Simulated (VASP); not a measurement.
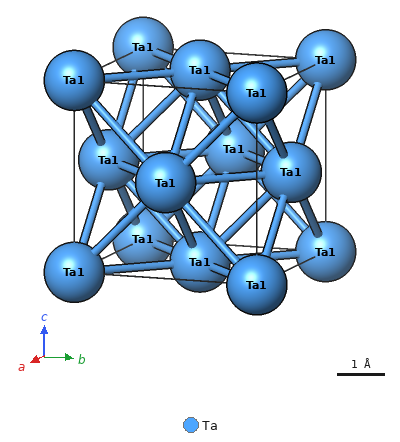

*The structure as given in the input (ball-and-stick view of the cell 4 times as large as that of the calculation, set on its symmetry axes, seen slightly off an axis; atoms are numbered from 1 in the order of the input).*

Near neighbours in the crystal (not all of them lie inside the picture): Ta has 12 Ta at 2.96 Å.

# Single-point calculation of Ta

Ta (Fm-3m, 1 atom in the cell), computed with Kohn-Sham DFT of a periodic cell, PBEsol, VASP PAW PBE potentials, recommended, no spin polarisation (VASP 6.6.1).

The structure derives from an entry of the Crystallography Open Database.

INCAR
```
  PREC = Accurate
  ENCUT = 520
  EDIFF = 1E-6
  ISMEAR = -1
  SIGMA = 0.05
  LREAL = F
  LASPH = T
  NELM = 100
  ALGO = Fast
  ISIF = 2
  LWAVE = F
  LCHARG = F
  GGA = PS
  NBANDS = 12
```

KPOINTS
```
regular mesh
0
Gamma
  9 9 9
```

POSCAR
```
Ta
1.0
    0.0000000000      2.0960286627      2.0960286627
    2.0960286627      0.0000000000      2.0960286627
    2.0960286627      2.0960286627      0.0000000000
Ta
1
Direct
    0.0000000000      0.0000000000      0.0000000000
```

Command:
```bash
cat potpaw_PBE.64/Ta_pv/POTCAR > POTCAR
mpirun -np 1 vasp_std > vasp.out
```

OSZICAR
```
N       E                     dE             d eps       ncg     rms          rms(c)
DAV:   1     0.609965238273E+02    0.60997E+02   -0.59685E+03   840   0.860E+02
DAV:   2    -0.118678227552E+02   -0.72864E+02   -0.71210E+02   944   0.246E+02
DAV:   3    -0.128560812794E+02   -0.98826E+00   -0.98213E+00  1040   0.270E+01
DAV:   4    -0.128585680595E+02   -0.24868E-02   -0.24864E-02   960   0.147E+00
DAV:   5    -0.128585762671E+02   -0.82076E-05   -0.82085E-05  1000   0.815E-02    0.130E+01
RMM:   6    -0.124413010021E+02    0.41728E+00   -0.27713E-01   896   0.432E+00    0.623E+00
RMM:   7    -0.123087397074E+02    0.13256E+00   -0.29586E-01   927   0.431E+00    0.372E-01
RMM:   8    -0.123076498128E+02    0.10899E-02   -0.11520E-02  1013   0.986E-01    0.252E-01
RMM:   9    -0.123077510602E+02   -0.10125E-03   -0.16497E-03  1029   0.344E-01    0.595E-02
RMM:  10    -0.123077290603E+02    0.22000E-04   -0.26471E-04  1052   0.133E-01    0.128E-02
RMM:  11    -0.123077308940E+02   -0.18337E-05   -0.40637E-05  1035   0.501E-02    0.222E-03
RMM:  12    -0.123077315645E+02   -0.67051E-06   -0.60287E-06   871   0.164E-02
   1 F= -.12307732E+02 E0= -.12304322E+02  d E =-.681984E-02
```

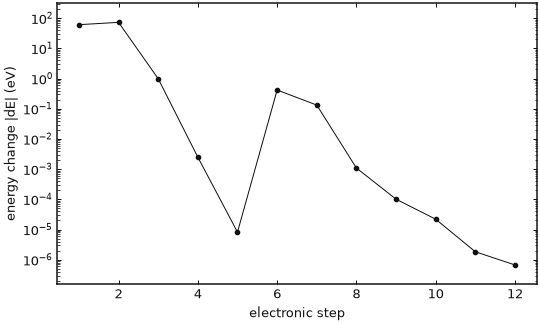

*Convergence of the self-consistent field: energy change |dE| against the electronic step.*

It takes 12 electronic steps. The density is held fixed in the first few steps, and dE rises again when its update begins.

Parts of OUTCAR
```
PREC = Accurate
   ENCUT = 520
   EDIFF = 1E-6
   ISMEAR = -1
   LREAL = F
   LASPH = T
   NELM = 100
   ISIF = 2
   GGA = PS

 ion  position               nearest neighbor table
   1  0.000  0.000  0.000-

  LATTYP: Found a face centered cubic cell.
 ALAT       =     4.1920573254

  Lattice vectors:

 A1 = (   0.0000000000,   2.0960286627,   2.0960286627)
 A2 = (   2.0960286627,   0.0000000000,   2.0960286627)
 A3 = (   2.0960286627,   2.0960286627,   0.0000000000)

Analysis of symmetry for initial positions (statically):
=====================================================================
 Subroutine PRICEL returns:
 Original cell was already a primitive cell.

 Routine SETGRP: Setting up the symmetry group for a
 face centered cubic supercell.

 Subroutine GETGRP returns: Found 48 space group operations
 (whereof 48 operations were pure point group operations)
 out of a pool of 48 trial point group operations.

The static configuration has the point symmetry O_h .

Analysis of symmetry for dynamics (positions and initial velocities):
=====================================================================
 Subroutine PRICEL returns:
 Original cell was already a primitive cell.

 Routine SETGRP: Setting up the symmetry group for a
 face centered cubic supercell.

 Subroutine GETGRP returns: Found 48 space group operations
 (whereof 48 operations were pure point group operations)
 out of a pool of 48 trial point group operations.

The dynamic configuration has the point symmetry O_h .

 Subroutine INISYM returns: Found 48 space group operations
 (whereof 48 operations are pure point group operations),
 and found     1 'primitive' translations

----------------------------------------------------------------------------------------

                                     Primitive cell

  volume of cell :      18.4171

  direct lattice vectors                    reciprocal lattice vectors
     0.000000000  2.096028663  2.096028663    -0.238546356  0.238546356  0.238546356
     2.096028663  0.000000000  2.096028663     0.238546356 -0.238546356  0.238546356
     2.096028663  2.096028663  0.000000000     0.238546356  0.238546356 -0.238546356

  length of vectors
     2.964232162  2.964232162  2.964232162     0.413174409  0.413174409  0.413174409

  position of ions in fractional coordinates (direct lattice)
     0.000000000  0.000000000  0.000000000

  ion indices of the primitive-cell ions
   primitive index   ion index
                 1           1

----------------------------------------------------------------------------------------

 KPOINTS: regular mesh

Automatic generation of k-mesh.
 Grid dimensions read from file:
 generate k-points for:    9    9    9

 Generating k-lattice:

  Cartesian coordinates                     Fractional coordinates (reciprocal lattice)
    -0.026505151  0.026505151  0.026505151     0.111111111  0.000000000  0.000000000
     0.026505151 -0.026505151  0.026505151     0.000000000  0.111111111  0.000000000
     0.026505151  0.026505151 -0.026505151     0.000000000  0.000000000  0.111111111

  Length of vectors
     0.045908268  0.045908268  0.045908268

  Shift w.r.t. Gamma in fractional coordinates (k-lattice)
     0.000000000  0.000000000  0.000000000

 Subroutine IBZKPT returns following result:
 ===========================================

 Found     35 irreducible k-points:

 Following reciprocal coordinates:
            Coordinates               Weight
  0.000000  0.000000  0.000000      1.000000
  0.111111  0.000000  0.000000      8.000000
  0.222222  0.000000  0.000000      8.000000
  0.333333  0.000000  0.000000      8.000000
  0.444444  0.000000  0.000000      8.000000
  0.111111  0.111111  0.000000      6.000000
  0.222222  0.111111  0.000000     24.000000
  0.333333  0.111111  0.000000     24.000000
  0.444444  0.111111  0.000000     24.000000
 -0.444444  0.111111  0.000000     24.000000
 -0.333333  0.111111  0.000000     24.000000
 -0.222222  0.111111  0.000000     24.000000
 -0.111111  0.111111  0.000000     12.000000
  0.222222  0.222222  0.000000      6.000000
  0.333333  0.222222  0.000000     24.000000
  0.444444  0.222222  0.000000     24.000000
 -0.444444  0.222222  0.000000     24.000000
 -0.333333  0.222222  0.000000     24.000000
 -0.222222  0.222222  0.000000     12.000000
  0.333333  0.333333  0.000000      6.000000
  0.444444  0.333333  0.000000     24.000000
 -0.444444  0.333333  0.000000     24.000000
 -0.333333  0.333333  0.000000     12.000000
  0.444444  0.444444  0.000000      6.000000
 [... further k-points ...]
   k-points           NKPTS =     35   k-points in BZ     NKDIM =     35   number of bands    NBANDS=     12
   number of dos      NEDOS =    301   number of ions     NIONS =      1
   total plane-waves  NPLWV =  13824
   dimension x,y,z NGX =    24 NGY =   24 NGZ =   24
   dimension x,y,z NGXF=    48 NGYF=   48 NGZF=   48
   ions per type =               1
   NGX,Y,Z   is equivalent  to a cutoff of  13.46, 13.46, 13.46 a.u.
   NGXF,Y,Z  is equivalent  to a cutoff of  26.92, 26.92, 26.92 a.u.
 SYSTEM =  unknown system
   PREC   = accura    normal or accurate (medium, high low for compatibility)
   ISTART =      0    job   : 0-new  1-cont  2-samecut
   ICHARG =      2    charge: 1-file 2-atom 10-const
   ISPIN  =      1    spin polarized calculation?
   LNONCOLLINEAR =      F non collinear calculations
   LSORBIT =      F    spin-orbit coupling
   LASPH  =      T    aspherical Exc in radial PAW
   ENCUT  =  520.0 eV  38.22 Ry    6.18 a.u.   5.51  5.51  5.51*2*pi/ulx,y,z
   NELM   =    100;   NELMIN=  2; NELMDL= -5     # of ELM steps
   EDIFF  = 0.1E-05   stopping-criterion for ELM
   LREAL  =      F    real-space projection
   EDIFFG = 0.1E-04   stopping-criterion for IOM
   NSW    =      0    number of steps for IOM
   IBRION =     -1    ionic relax: 0-MD 1-quasi-New 2-CG
   NFREE  =      0    steps in history (QN), initial steepest desc. (CG)
   ISIF   =      2    stress and relaxation
   ISYM   =      2    0-nonsym 1-usesym 2-fastsym
   POTIM  = 0.5000    time-step for ionic-motion
   TEBEG  =    0.0;   TEEND  =   0.0 temperature during run
   PSTRESS=    0.0 pullay stress
   NELECT =      11.0000    total number of electrons
   NUPDOWN=      -1.0000    fix difference up-down
   EMIN   =  10.00;   EMAX   =-10.00  energy-range for DOS
   EFERMI =   0.00;   METHOD = LEGACY
   ISMEAR =    -1;   SIGMA  =   0.05  broadening in eV -4-tet -1-fermi 0-gaus
   EFERMI_NEDOS =   21; number of points for ismear=-14 and -15
   IALGO  =     68    algorithm
   IMIX   =      4    mixing-type and parameters
     AMIX     =   0.40;   BMIX     =  1.00
     AMIX_MAG =   1.60;   BMIX_MAG =  1.00
  volume/ion in A,a.u.               =      18.42       124.28
  Fermi-wavevector in a.u.,A,eV,Ry     =   1.378685  2.605338 25.861593  1.900773
  Thomas-Fermi vector in A             =   2.503724
   LORBIT       =      0    0 simple, 1 ext, 2 COOP (PROOUT), +10 PAW based schemes
   GGA     = PS    functional components
   LHFCALC =     F    Hartree Fock is set to
   AEXX    =    0.0000 exact exchange contribution
   IVDW    =     0    specifies the selected vdW correction
   LEPSILON=     F    determine dielectric tensor
   LRPA    =     F    only Hartree local field effects (RPA)
 non-spin polarized calculation
 RMM-DIIS sequential band-by-band and
  energy-cutoff  :      520.00
  volume of cell :       18.42
 maximum number of plane-waves:       531
 NGX is ok and might be reduce to    24
   NGX = 11   NGY = 11   NGZ = 11

 number of electron      11.0000001 magnetization

 Free energy of the ion-electron system (eV)
  ---------------------------------------------------
  ext. energy  EPLUGINS =         0.00000000
  ---------------------------------------------------
  free energy    TOTEN  =       -12.30773156 eV

  energy without entropy =      -12.30091173  energy(sigma->0) =      -12.30432165

 E-fermi :   5.5256     XC(G=0): -12.6186     alpha+bet :-13.0061

 val. band max:        5.5024335718   @ k =  -0.3333   0.1111   0.0000
 cond. band min:       5.5456157211   @ k =   0.1111   0.0000   0.0000
 fundamental gap:      0.0431821493
 Fermi energy:         5.5255503088

 k-point     1 :       0.0000    0.0000    0.0000
  band No.  band energies     occupation
      1     -27.9978      2.00000
      2     -27.9978      2.00000
      3     -27.9978      2.00000
      4      -2.7011      2.00000
      5       5.9453      0.00045
      6       5.9453      0.00045
      7       5.9453      0.00045
      8       9.0107      0.00000
      9       9.0107      0.00000
     10      18.0946      0.00000
     11      19.6686      0.00000
     12      22.9947      0.00000

 k-point     2 :       0.1111    0.0000    0.0000
  band No.  band energies     occupation
      1     -28.1342      2.00000
      2     -28.0150      2.00000
      3     -28.0150      2.00000
      4      -2.2037      2.00000
      5       5.5456      0.80200
      6       6.1661      0.00001
      7       6.1661      0.00001
      8       8.8099      0.00000
      9       8.8099      0.00000
     10      19.0777      0.00000
     11      19.6665      0.00000
     12      21.1797      0.00000

 k-point     3 :       0.2222    0.0000    0.0000
  band No.  band energies     occupation
      1     -28.4681      2.00000
      2     -28.0583      2.00000
      3     -28.0583      2.00000
      4      -0.9350      2.00000
      5       4.8890      1.99999
      6       6.3952      0.00000
      7       6.3952      0.00000
      8       8.8717      0.00000
      9       8.8717      0.00000
     10      18.5930      0.00000
     11      19.6720      0.00000
     12      21.6642      0.00000

 k-point     4 :       0.3333    0.0000    0.0000
  band No.  band energies     occupation
      1     -28.8294      2.00000
      2     -28.1069      2.00000
      3     -28.1069      2.00000
      4       0.3230      2.00000
      5       4.9892      1.99996
      6       6.0767      0.00003
      7       6.0767      0.00003
      8       9.9802      0.00000
      9       9.9802      0.00000
     10      16.9813      0.00000
     11      19.6601      0.00000
     12      20.7116      0.00000

 k-point     5 :       0.4444    0.0000    0.0000
  band No.  band energies     occupation
      1     -29.0559      2.00000
      2     -28.1384      2.00000
      3     -28.1384      2.00000
      4       0.7795      2.00000
      5       5.7503      0.02209
      6       5.7503      0.02209
      7       6.0408      0.00007
      8      11.2161      0.00000
      9      11.2161      0.00000
     10      15.9616      0.00000
     11      18.0336      0.00000
     12      19.6821      0.00000

 [... the levels of 18 k-points are left out ...]

 k-point    24 :       0.4444    0.4444    0.0000
  band No.  band energies     occupation
      1     -28.9897      2.00000
      2     -28.3785      2.00000
      3     -28.3785      2.00000
      4       1.0575      2.00000
      5       2.1602      2.00000
      6       8.0615      0.00000
      7      11.3149      0.00000
      8      11.6303      0.00000
      9      11.6303      0.00000
     10      17.4245      0.00000
     11      17.4245      0.00000
     12      18.6472      0.00000

 [... further k-points ...]

------------------------ aborting loop because EDIFF is reached ----------------------------------------

  FORCE on cell =-STRESS in cart. coord.  units (eV):
  Direction    XX          YY          ZZ          XY          YZ          ZX
  --------------------------------------------------------------------------------------
  -------------------------------------------------------------------------------------
  Total       -0.2207619     -0.2207619     -0.2207619     -0.0000000     -0.0000000      0.0000000
  in kB      -19.2049469    -19.2049469    -19.2049469     -0.0000000     -0.0000000      0.0000000
  external PRESSURE =     -19.2049469 kB  Pullay stress =       0.0000000 kB

 VOLUME and BASIS-vectors are now :
 -----------------------------------------------------------------------------
  energy-cutoff  :      520.00
  volume of cell :       18.42
      direct lattice vectors                 reciprocal lattice vectors
     0.000000000  2.096028663  2.096028663    -0.238546356  0.238546356  0.238546356
     2.096028663  0.000000000  2.096028663     0.238546356 -0.238546356  0.238546356
     2.096028663  2.096028663  0.000000000     0.238546356  0.238546356 -0.238546356

 POSITION                                       TOTAL-FORCE (eV/Angst)
 -----------------------------------------------------------------------------------
      0.00000      0.00000      0.00000         0.000000     -0.000000     -0.000000
 -----------------------------------------------------------------------------------
    total drift:                               -0.000000      0.000000      0.000000

  FREE ENERGIE OF THE ION-ELECTRON SYSTEM (eV)
  ---------------------------------------------------
  free  energy   TOTEN  =       -12.3077315645 eV

  energy  without entropy=      -12.3009117262  energy(sigma->0) =      -12.30432165
```

CONTCAR
```
Ta
   1.00000000000000
     0.0000000000000000    2.0960286627000002    2.0960286627000002
     2.0960286627000002    0.0000000000000000    2.0960286627000002
     2.0960286627000002    2.0960286627000002    0.0000000000000000
  Ta
     1
Direct
     0.0000000000000000    0.0000000000000000    0.0000000000000000

  0.00000000E+00  0.00000000E+00  0.00000000E+00
```

Summary

- outcome: converged
- space group (tolerance 0.01 Å): Fm-3m (225)
- electrons treated: 11
- free energy: −12.3077 eV
- Fermi energy: 5.526 eV
- gap on the k-point mesh: none (metallic)
- pressure: −1.92 GPa
- largest force (length of the vector): under 0.001 eV/Å
- hardware: 1 thread of Intel Xeon (Emerald Rapids), 360 GiB of memory available, shared host
- wall time: 7.3 s
- peak memory: 0.13 GiB

Notes

Spin–orbit coupling is left out, which matters for Ta.
